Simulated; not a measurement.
# Band structure of InP by PBE, RPBE and r²SCAN

InP (space group F4̄3m, No. 216), with a = 5.861 Å. The same cell and path were run with PBE, RPBE and r²SCAN. Each set has its zero at its own valence-band top.

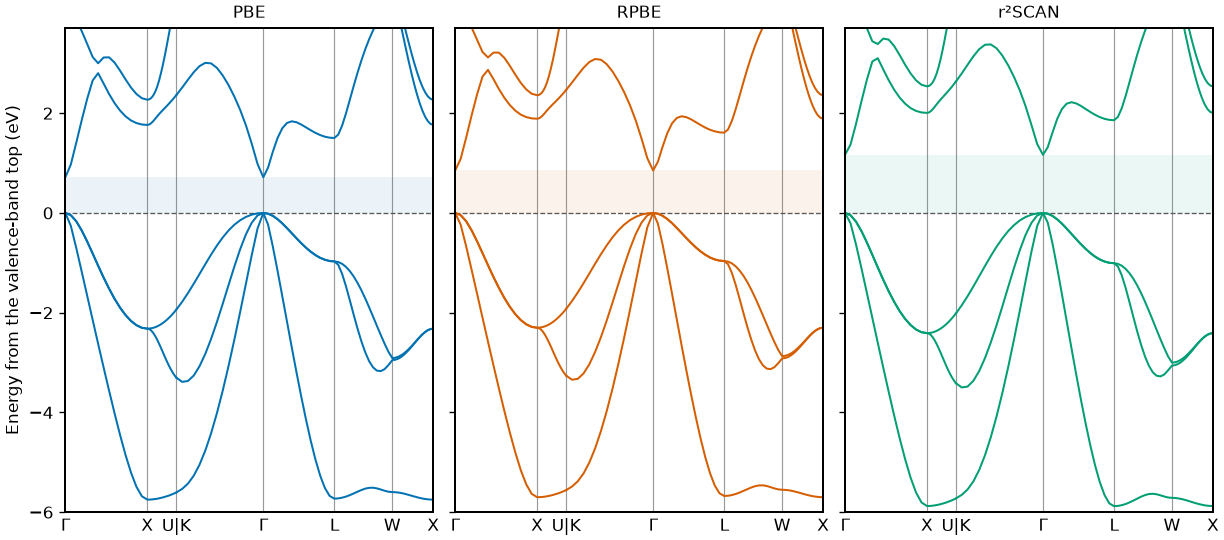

| functional | gap on the path (eV) | smallest vertical gap (eV) | valence top | conduction bottom |
| --- | --- | --- | --- | --- |
| PBE | 0.71 | 0.71 | Γ | Γ |
| RPBE | 0.85 | 0.85 | Γ | Γ |
| r²SCAN | 1.17 | 1.17 | Γ | Γ |

r²SCAN gives the widest gap on this path, 1.17 eV, and PBE the narrowest, 0.71 eV: 0.46 eV apart. Both band edges stay at the same points. The run leaves out spin–orbit coupling, which for In splits and shifts bands noticeably.

Unless a measurement is named, the values are calculated.

Wall times of the underlying runs (SCF, bands and DOS, InP, 2 atoms, k-mesh 8×8×8, dense mesh 14×14×14), all on 2 threads of Arm Neoverse V2, shared host:

| level | cutoff | wall time |
| --- | --- | --- |
| PBE | 420 eV | 5.5 s |
| RPBE | 420 eV | 5.5 s |
| r2SCAN | 500 eV | 12 s |
